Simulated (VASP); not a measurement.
# CdSe (Cadmoselite) with r2SCAN + rVV10: from relaxation to properties, part 2 of 8

Aim: relax CdSe (Cadmoselite) with r2SCAN + rVV10, compute its properties on that cell and hold them against experiment. The start is a cell from a database of measured crystal structures.

VASP 6.6.1, plane waves and PAW; the level of theory is named at each step.

So far. Step 2 (First try): The fault in the input: mixing far too strong (IMIX = 1, AMIX = 2.0 and BMIX = 0.0001). Lower AMIX to 0.4 or under and return to the default mixer.

The database entry behind the starting cell differs from later determinations by our own check (inner coordinate of an old entry), so it need not match the best structure at ambient conditions.

## 3. Full relaxation (r2SCAN + rVV10)

Level of this step: r2SCAN with rVV10; plane waves and PAW (Cd, Se) (VASP).

The start need not lie at this functional's minimum. ISIF = 3 frees volume, shape and positions, and EDIFFG sets the threshold on forces and stress at which the search stops.

Input file INCAR:

```
SYSTEM = CdSe
PREC = Accurate
ENCUT = 400
EDIFF = 1E-06
NELM = 100
ISMEAR = 0
SIGMA = 0.05
LREAL = .FALSE.
ALGO = Normal
METAGGA = R2SCAN
LUSE_VDW = .TRUE.
IVDW_NL = 2
BPARAM = 11.95
CPARAM = 0.0093
LASPH = .TRUE.
NBANDS = 24
LORBIT = 11
LWAVE = .FALSE.
LCHARG = .FALSE.
KPAR = 4
IBRION = 2
NSW = 60
ISIF = 3
EDIFFG = -0.01
```

Input file POSCAR:

```
CdSe
1.0
    4.3000000000      0.0000000000      0.0000000000
   -2.1500000000      3.7239092363      0.0000000000
    0.0000000000      0.0000000000      7.0200000000
Cd Se
2 2
Direct
    0.3333333333      0.6666666667      0.0000000000
    0.6666666667      0.3333333333      0.5000000000
    0.3333333333      0.6666666667      0.3850000000
    0.6666666667      0.3333333333      0.8850000000
```

Input file KPOINTS:

```
Automatic mesh
0
Gamma
6 6 3
0 0 0
```

The projector-augmented-wave data sets are Cd and Se (PBE family, release 64).

Run with:

```
> mpirun -np 4 vasp_std
```

The log of the run:

```text
[banner, memory and clock lines left out]
running    4 mpi-ranks, on    1 nodes
 distrk:  each k-point on    1 cores,    4 groups
 distr:  one band on    1 cores,    1 groups

 POSCAR found type information on POSCAR CdSe
 POSCAR found :  2 types and       4 ions
 [... a notice as in an earlier step ...]

 [... a notice as in an earlier step ...]

 LDA part: xc-table for (None), standard interpolation
 POSCAR, INCAR and KPOINTS ok, starting setup
 FFT: planning ... GRIDC
 FFT: planning ... GRID_SOFT
 FFT: planning ... GRID
 WAVECAR not read
 entering main loop
       N       E                     dE             d eps       ncg     rms          rms(c)
Total rVV10 correction in eV:      1.1393183    44.2282166
Total rVV10 correction in eV:      1.1393183    44.2282166
Total rVV10 correction in eV:      1.1393183    44.2282166
Total rVV10 correction in eV:      1.1393183    44.2282166
[... 5 cycles as in an earlier step ...]
Total rVV10 correction in eV:      1.1485012    44.2282160
Total rVV10 correction in eV:      1.1485012    44.2282160
Total rVV10 correction in eV:      1.1485012    44.2282160
Total rVV10 correction in eV:      1.1485012    44.2282160
DAV:   6    -0.706368709790E+02    0.97182E+01   -0.71454E+00   672   0.320E+01    0.107E+01
Total rVV10 correction in eV:      1.1534224    44.2282159
Total rVV10 correction in eV:      1.1534224    44.2282159
Total rVV10 correction in eV:      1.1534224    44.2282159
Total rVV10 correction in eV:      1.1534224    44.2282159
DAV:   7    -0.705937179745E+02    0.43153E-01   -0.48875E-01   808   0.581E+00    0.802E+00
Total rVV10 correction in eV:      1.1672246    44.2282159
Total rVV10 correction in eV:      1.1672246    44.2282159
Total rVV10 correction in eV:      1.1672246    44.2282159
Total rVV10 correction in eV:      1.1672246    44.2282159
DAV:   8    -0.706051834158E+02   -0.11465E-01   -0.24390E-01   696   0.507E+00    0.169E+00
Total rVV10 correction in eV:      1.1739102    44.2282159
Total rVV10 correction in eV:      1.1739102    44.2282159
Total rVV10 correction in eV:      1.1739102    44.2282159
Total rVV10 correction in eV:      1.1739102    44.2282159
DAV:   9    -0.706082691086E+02   -0.30857E-02   -0.39452E-02   832   0.130E+00    0.282E-01
Total rVV10 correction in eV:      1.1739018    44.2282159
Total rVV10 correction in eV:      1.1739018    44.2282159
Total rVV10 correction in eV:      1.1739018    44.2282159
Total rVV10 correction in eV:      1.1739018    44.2282159
DAV:  10    -0.706079400301E+02    0.32908E-03   -0.33093E-03   720   0.451E-01    0.157E-01
Total rVV10 correction in eV:      1.1736128    44.2282159
Total rVV10 correction in eV:      1.1736128    44.2282159
Total rVV10 correction in eV:      1.1736128    44.2282159
Total rVV10 correction in eV:      1.1736128    44.2282159
DAV:  11    -0.706079225518E+02    0.17478E-04   -0.19776E-03   728   0.448E-01    0.704E-02
Total rVV10 correction in eV:      1.1735435    44.2282159
Total rVV10 correction in eV:      1.1735435    44.2282159
Total rVV10 correction in eV:      1.1735435    44.2282159
Total rVV10 correction in eV:      1.1735435    44.2282159
DAV:  12    -0.706079424981E+02   -0.19946E-04   -0.11273E-04   784   0.106E-01    0.401E-02
Total rVV10 correction in eV:      1.1736695    44.2282159
Total rVV10 correction in eV:      1.1736695    44.2282159
Total rVV10 correction in eV:      1.1736695    44.2282159
Total rVV10 correction in eV:      1.1736695    44.2282159
DAV:  13    -0.706079415262E+02    0.97190E-06   -0.41895E-05   752   0.641E-02    0.459E-03
Total rVV10 correction in eV:      1.1736769    44.2282159
Total rVV10 correction in eV:      1.1736769    44.2282159
Total rVV10 correction in eV:      1.1736769    44.2282159
Total rVV10 correction in eV:      1.1736769    44.2282159
DAV:  14    -0.706079420826E+02   -0.55648E-06   -0.87933E-07   592   0.816E-03
Total rVV10 correction in eV:      1.1736705    44.2282159
Total rVV10 correction in eV:      1.1736705    44.2282159
Total rVV10 correction in eV:      1.1736705    44.2282159
Total rVV10 correction in eV:      1.1736705    44.2282159
Total rVV10 correction in eV:      1.1736753    44.2282159
Total rVV10 correction in eV:      1.1736753    44.2282159
Total rVV10 correction in eV:      1.1736753    44.2282159
Total rVV10 correction in eV:      1.1736753    44.2282159
   1 F= -.70607942E+02 E0= -.70607942E+02  d E =-.706079E+02
 curvature:   0.00 expect dE= 0.000E+00 dE for cont linesearch  0.000E+00
 trial: gam= 0.00000 g(F)=  0.162E-01 g(S)=  0.274E-01 ort = 0.000E+00 (trialstep = 0.100E+01)
 search vector abs. value=  0.436E-01
 bond charge predicted
       N       E                     dE             d eps       ncg     rms          rms(c)
Total rVV10 correction in eV:      1.1729581    44.2282159
Total rVV10 correction in eV:      1.1729581    44.2282159
Total rVV10 correction in eV:      1.1729581    44.2282159
Total rVV10 correction in eV:      1.1729581    44.2282159
DAV:   1    -0.707599301917E+02   -0.15199E+00   -0.10043E+01   672   0.242E+01    0.317E+00
Total rVV10 correction in eV:      1.1785291    44.2282174
Total rVV10 correction in eV:      1.1785291    44.2282174
Total rVV10 correction in eV:      1.1785291    44.2282174
Total rVV10 correction in eV:      1.1785291    44.2282174
DAV:   2    -0.706469969599E+02    0.11293E+00   -0.46137E-01   768   0.721E+00    0.120E+00
Total rVV10 correction in eV:      1.1806803    44.2282173
Total rVV10 correction in eV:      1.1806803    44.2282173
Total rVV10 correction in eV:      1.1806803    44.2282173
Total rVV10 correction in eV:      1.1806803    44.2282173
DAV:   3    -0.706314467562E+02    0.15550E-01   -0.31479E-02   760   0.148E+00    0.958E-01
Total rVV10 correction in eV:      1.1823924    44.2282173
Total rVV10 correction in eV:      1.1823924    44.2282173
Total rVV10 correction in eV:      1.1823924    44.2282173
Total rVV10 correction in eV:      1.1823924    44.2282173
DAV:   4    -0.706256389263E+02    0.58078E-02   -0.10695E-02   800   0.775E-01    0.175E-01
Total rVV10 correction in eV:      1.1826010    44.2282173
Total rVV10 correction in eV:      1.1826010    44.2282173
Total rVV10 correction in eV:      1.1826010    44.2282173
Total rVV10 correction in eV:      1.1826010    44.2282173
DAV:   5    -0.706256733439E+02   -0.34418E-04   -0.13482E-03   760   0.323E-01    0.970E-02
Total rVV10 correction in eV:      1.1827285    44.2282173
Total rVV10 correction in eV:      1.1827285    44.2282173
Total rVV10 correction in eV:      1.1827285    44.2282173
Total rVV10 correction in eV:      1.1827285    44.2282173
DAV:   6    -0.706256833171E+02   -0.99732E-05   -0.13266E-04   784   0.823E-02    0.279E-02
Total rVV10 correction in eV:      1.1827944    44.2282173
Total rVV10 correction in eV:      1.1827944    44.2282173
Total rVV10 correction in eV:      1.1827944    44.2282173
Total rVV10 correction in eV:      1.1827944    44.2282173
DAV:   7    -0.706256849969E+02   -0.16798E-05   -0.17630E-05   712   0.477E-02    0.159E-02
Total rVV10 correction in eV:      1.1828454    44.2282173
Total rVV10 correction in eV:      1.1828454    44.2282173
Total rVV10 correction in eV:      1.1828454    44.2282173
Total rVV10 correction in eV:      1.1828454    44.2282173
DAV:   8    -0.706256866909E+02   -0.16940E-05   -0.19827E-06   616   0.697E-03    0.588E-03
Total rVV10 correction in eV:      1.1828701    44.2282173
Total rVV10 correction in eV:      1.1828701    44.2282173
Total rVV10 correction in eV:      1.1828701    44.2282173
Total rVV10 correction in eV:      1.1828701    44.2282173
DAV:   9    -0.706256871743E+02   -0.48337E-06   -0.20503E-07   392   0.355E-03
Total rVV10 correction in eV:      1.1828877    44.2282173
Total rVV10 correction in eV:      1.1828877    44.2282173
Total rVV10 correction in eV:      1.1828877    44.2282173
Total rVV10 correction in eV:      1.1828877    44.2282173
Total rVV10 correction in eV:      1.1828828    44.2282173
Total rVV10 correction in eV:      1.1828828    44.2282173
Total rVV10 correction in eV:      1.1828828    44.2282173
Total rVV10 correction in eV:      1.1828828    44.2282173
   2 F= -.70625687E+02 E0= -.70625687E+02  d E =-.177451E-01
[...]
3 F= -.70626222E+02 E0= -.70626222E+02  d E =-.182798E-01
[...]
4 F= -.70627760E+02 E0= -.70627760E+02  d E =-.153794E-02
[...]
5 F= -.70627824E+02 E0= -.70627824E+02  d E =-.160193E-02
[...]
6 F= -.70628973E+02 E0= -.70628973E+02  d E =-.114906E-02
[...]
7 F= -.70630461E+02 E0= -.70630461E+02  d E =-.263727E-02
[...]
8 F= -.70630442E+02 E0= -.70630442E+02  d E =0.188971E-04
 trial-energy change:    0.000019  1 .order    0.000017   -0.000202    0.000236
 step:   0.7510(harm=  0.7510)  dis= 0.00054  next Energy=   -70.630508 (dE=-0.466E-04)
 bond charge predicted
       N       E                     dE             d eps       ncg     rms          rms(c)
Total rVV10 correction in eV:      1.1797541    44.2282164
Total rVV10 correction in eV:      1.1797541    44.2282164
Total rVV10 correction in eV:      1.1797541    44.2282164
Total rVV10 correction in eV:      1.1797541    44.2282164
DAV:   1    -0.706311482475E+02   -0.70603E-03   -0.26120E-02   680   0.142E+00    0.208E-01
Total rVV10 correction in eV:      1.1792831    44.2282163
Total rVV10 correction in eV:      1.1792831    44.2282163
Total rVV10 correction in eV:      1.1792831    44.2282163
Total rVV10 correction in eV:      1.1792831    44.2282163
DAV:   2    -0.706305617208E+02    0.58653E-03   -0.20760E-03   744   0.516E-01    0.700E-02
Total rVV10 correction in eV:      1.1791055    44.2282163
Total rVV10 correction in eV:      1.1791055    44.2282163
Total rVV10 correction in eV:      1.1791055    44.2282163
Total rVV10 correction in eV:      1.1791055    44.2282163
DAV:   3    -0.706305139157E+02    0.47805E-04   -0.14109E-04   744   0.104E-01    0.622E-02
Total rVV10 correction in eV:      1.1789802    44.2282163
Total rVV10 correction in eV:      1.1789802    44.2282163
Total rVV10 correction in eV:      1.1789802    44.2282163
Total rVV10 correction in eV:      1.1789802    44.2282163
DAV:   4    -0.706305061602E+02    0.77555E-05   -0.28513E-05   760   0.321E-02    0.863E-03
Total rVV10 correction in eV:      1.1789711    44.2282163
Total rVV10 correction in eV:      1.1789711    44.2282163
Total rVV10 correction in eV:      1.1789711    44.2282163
Total rVV10 correction in eV:      1.1789711    44.2282163
DAV:   5    -0.706305059366E+02    0.22369E-06   -0.27334E-06   576   0.173E-02
Total rVV10 correction in eV:      1.1789577    44.2282163
Total rVV10 correction in eV:      1.1789577    44.2282163
Total rVV10 correction in eV:      1.1789577    44.2282163
Total rVV10 correction in eV:      1.1789577    44.2282163
Total rVV10 correction in eV:      1.1789646    44.2282163
Total rVV10 correction in eV:      1.1789646    44.2282163
Total rVV10 correction in eV:      1.1789646    44.2282163
Total rVV10 correction in eV:      1.1789646    44.2282163
   9 F= -.70630506E+02 E0= -.70630506E+02  d E =-.449029E-04
 curvature:  -0.40 expect dE=-0.101E-05 dE for cont linesearch -0.447E-07
 trial: gam=-0.00603 g(F)=  0.119E-05 g(S)=  0.134E-05 ort = 0.384E-05 (trialstep = 0.145E+01)
 search vector abs. value=  0.249E-05
 reached required accuracy - stopping structural energy minimisation
```

Run time: 7.9 min. Hardware: 4 MPI ranks of AMD EPYC 7R43, shared host; peak memory 1.3 GiB.

From OUTCAR (step 3):

```text
ion  position               nearest neighbor table
   1  0.333  0.667  0.000-   4 2.61   4 2.61   4 2.61   3 2.70
   2  0.667  0.333  0.500-   3 2.61   3 2.61   3 2.61   4 2.70
   3  0.333  0.667  0.385-   2 2.61   2 2.61   2 2.61   1 2.70
   4  0.667  0.333  0.885-   1 2.61   1 2.61   1 2.61   2 2.70

  LATTYP: Found a hexagonal cell.
 ALAT       =     4.3000000000
 C/A-ratio  =     1.6325581395

 Subroutine GETGRP returns: Found 12 space group operations
 (whereof  6 operations were pure point group operations)

The static configuration has the point symmetry C_3v.
 The point group associated with its full space group is C_6v.

 Found     14 irreducible k-points:

   k-points           NKPTS =     14   k-points in BZ     NKDIM =     14   number of bands    NBANDS=     24

   dimension x,y,z NGX =    28 NGY =   28 NGZ =   48
   dimension x,y,z NGXF=    56 NGYF=   56 NGZF=   96

   ENCUT  =  400.0 eV  29.40 Ry    5.42 a.u.   7.01  7.01 11.45*2*pi/ulx,y,z

   NELECT =      36.0000    total number of electrons

 k-points in reciprocal lattice and weights: Automatic mesh
   0.00000000  0.00000000  0.00000000       0.009
   0.16666667 -0.00000000  0.00000000       0.056
   0.33333333 -0.00000000  0.00000000       0.056
   0.50000000 -0.00000000  0.00000000       0.028
   0.16666667  0.16666667  0.00000000       0.056
   0.33333333  0.16666667  0.00000000       0.111
   0.33333333  0.33333333  0.00000000       0.019
   0.00000000  0.00000000  0.33333333       0.019
   0.16666667 -0.00000000  0.33333333       0.111
[...]
0.33333333  0.16666667  0.33333333       0.222
   0.33333333  0.33333333  0.33333333       0.037

 average (electrostatic) potential at core
       1 -45.5916       2 -45.5916       3 -60.9493       4 -60.9493

 E-fermi :   0.7775

 k-point     1 :       0.0000    0.0000    0.0000
  band No.  band energies     occupation
    ...
     14      -0.2036      2.00000
     15      -0.2036      2.00000
     16       0.5084      2.00000
     17       0.5589      2.00000
     18       0.5589      2.00000
     19       1.6332      0.00000
     20       3.1834      0.00000
     21       6.9084      0.00000
     22       6.9084      0.00000
     23       7.2050      0.00000
    ...

 k-point     2 :       0.1667   -0.0000    0.0000
  band No.  band energies     occupation
    ...
     14      -1.2298      2.00000
     15      -0.7716      2.00000
     16      -0.5253      2.00000
     17       0.3026      2.00000
     18       0.3671      2.00000
     19       2.8945      0.00000
     20       4.1259      0.00000
     21       6.1829      0.00000
     22       7.2493      0.00000
     23       7.2871      0.00000
    ...

 k-point     3 :       0.3333   -0.0000    0.0000
  band No.  band energies     occupation
    ...
     14      -2.4839      2.00000
     15      -2.0806      2.00000
     16      -1.0676      2.00000
     17      -0.2918      2.00000
     18      -0.0139      2.00000
     19       3.9476      0.00000
     20       4.3586      0.00000
     21       5.9008      0.00000
     22       6.7769      0.00000
     23       7.5224      0.00000
    ...

  Total       -0.0005670     -0.0005670     -0.0104937      0.0000000      0.0000000      0.0000000
  in kB       -0.0079943     -0.0079943     -0.1479654      0.0000000      0.0000000      0.0000000
  external PRESSURE =      -0.0546513 kB  Pullay stress =       0.0000000 kB

  energy-cutoff  :      400.00
  volume of cell :      113.63
      direct lattice vectors                 reciprocal lattice vectors
     4.315628923  0.000000000  0.000000000     0.231715937  0.133781259  0.000000000
    -2.157814462  3.737444281 -0.000000000    -0.000000000  0.267562517  0.000000000
     0.000000000 -0.000000000  7.044632969    -0.000000000  0.000000000  0.141952037

 POSITION                                       TOTAL-FORCE (eV/Angst)
 -----------------------------------------------------------------------------------
     -0.00000      2.49163      0.03304        -0.000000     -0.000000      0.002486
      2.15781      1.24581      3.55536         0.000000     -0.000000      0.002486
     -0.00000      2.49163      2.67914        -0.000000      0.000000     -0.002486
      2.15781      1.24581      6.20146        -0.000000      0.000000     -0.002486
 -----------------------------------------------------------------------------------
    total drift:                               -0.000000      0.000000      0.008423

  FREE ENERGIE OF THE ION-ELECTRON SYSTEM (eV)
  ---------------------------------------------------
  free  energy   TOTEN  =       -70.6305059366 eV

  energy  without entropy=      -70.6305059365  energy(sigma->0) =      -70.63050594

 reached required accuracy - stopping structural energy minimisation

 total charge
# of ion       s       p       d       tot
------------------------------------------
    1        0.419   0.302   9.566  10.287
    2        0.419   0.302   9.566  10.287
    3        1.437   2.444   0.021   3.902
    4        1.437   2.444   0.021   3.902
--------------------------------------------------
tot          3.711   5.491  19.175  28.378

[... 3 further parts left out ...]
```

CONTCAR:

```
CdSe
   1.00000000000000
     4.3156289234052849    0.0000000000000000    0.0000000000000000
    -2.1578144617026425    3.7374442810030573   -0.0000000000000000
     0.0000000000000000   -0.0000000000000000    7.0446329690800100
  Cd              Se
     2     2
Direct
     0.3333333332999970    0.6666666667000030    0.0046907968577912
     0.6666666667000030    0.3333333332999970    0.5046907968577912
     0.3333333332999970    0.6666666667000030    0.3803092031422067
     0.6666666667000030    0.3333333332999970    0.8803092031422068
```

The gap is read on the k-mesh alone, so it is an upper bound where the band edges lie off the mesh. The PAW data sets were made with PBE, which is usual practice but a small mismatch for other functionals. The run keeps the 12 symmetry operations of its start, so it cannot find a distortion of lower symmetry.

Step by step:

```tsv
step	energy less that of the first step (eV)	largest force (eV/Å)	pressure (GPa)	volume (Å³)
1	0.0000	0.2896	0.73	112.41
2	-0.0177	0.0420	-0.42	114.49
3	-0.0183	0.0806	-0.26	114.18
4	-0.0198	0.0390	0.04	113.53
5	-0.0199	0.0283	0.12	113.37
6	-0.0210	0.0249	0.11	113.40
7	-0.0225	0.0105	0.06	113.48
8	-0.0225	0.0074	-0.09	113.79
9	-0.0226	0.0025	-0.01	113.63
```

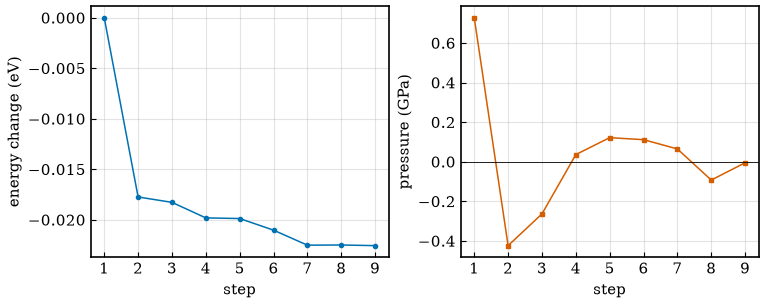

Energy and pressure along the relaxation.

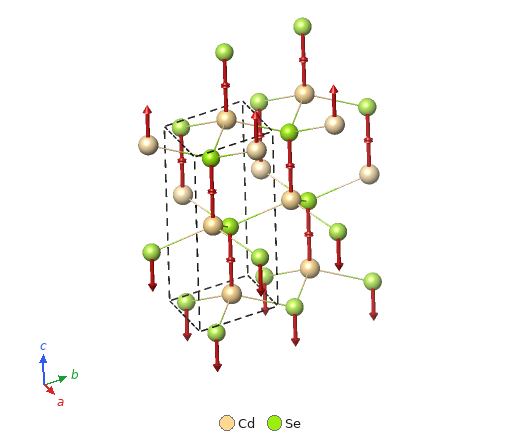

Displacements in the relaxation, exaggerated, measured against the changing cell; the longest in the cell stands for 0.03 Å. 1×2×1 cells are drawn. Some periodic images of atoms are drawn too.

```tsv
conventional cell, symmetrised	before	after	change
a (Å)	4.300	4.316	+0.4 %
b (Å)	4.300	4.316	+0.4 %
c (Å)	7.020	7.045	+0.4 %
volume (Å³/atom)	28.10	28.41	+1.1 %
```

The atoms that moved most (Å, as changes of fractional coordinates times the final cell):

```tsv
atom	dx	dy	dz	length
Cd1	0.000	0.000	0.033	0.033
Se3	0.000	0.000	-0.033	0.033
Se4	0.000	0.000	-0.033	0.033
Cd2	0.000	0.000	0.033	0.033
```

The relaxed structure:

```cif
data_structure
_symmetry_space_group_name_H-M 'P 1'
_symmetry_Int_Tables_number 1
_cell_length_a 4.3156
_cell_length_b 4.3156
_cell_length_c 7.0446
_cell_angle_alpha 90.000
_cell_angle_beta 90.000
_cell_angle_gamma 120.000
_cell_volume 113.63
loop_
_atom_site_label
_atom_site_type_symbol
_atom_site_fract_x
_atom_site_fract_y
_atom_site_fract_z
_atom_site_occupancy
Cd1 Cd 0.33333 0.66667 0.00469 1
Cd2 Cd 0.66667 0.33333 0.50469 1
Se3 Se 0.33333 0.66667 0.38031 1
Se4 Se 0.66667 0.33333 0.88031 1
```

A gap read on the k-mesh alone can miss the band edges.

Numbers from this step:

| Item | Value |
| --- | --- |
| electrons | 36 |
| bands | 24 |
| irreducible k-points | 14 |
| symmetry operations | 12 |
| free energy (TOTEN) | -70.6305 eV |
| Fermi energy | 0.7775 eV |
| pressure | -0.005465 GPa |
| metallic | no |
| valence top at k | 0, 0, 0 |
| conduction bottom at k | 0, 0, 0 |
| least direct gap at k | 0, 0, 0 |
| SCF cycles over all ionic steps | 65 |
| gap on the k-mesh | 1.074 eV |
| least direct gap on the k-mesh | 1.074 eV |

It ends with a largest force of 0.002 eV/Å and a pressure of -0.01 GPa. The volume lies +1.1 % from that of the database's start.

[end of part 2 of 8]

[Lines on the potential files, build, host, timing and source positions are cut from VASP's logs without a mark.]

[Logs are printed without paths, hosts, clocks, repeated set-up lines and the standing remarks that a program may print on its own settings, such as how far it seeks lower states.]

[Hosts, paths, dates, database ids (printed as entryN), source tags and the programs' standing remarks are cut or masked in the printed files.]

[A measured line is paired with the nearest computed mode of its activity, which favours agreement.]

[In band tables of VASP the shares of atoms and orbitals are scaled to a sum of 1 inside the atoms' spheres.]
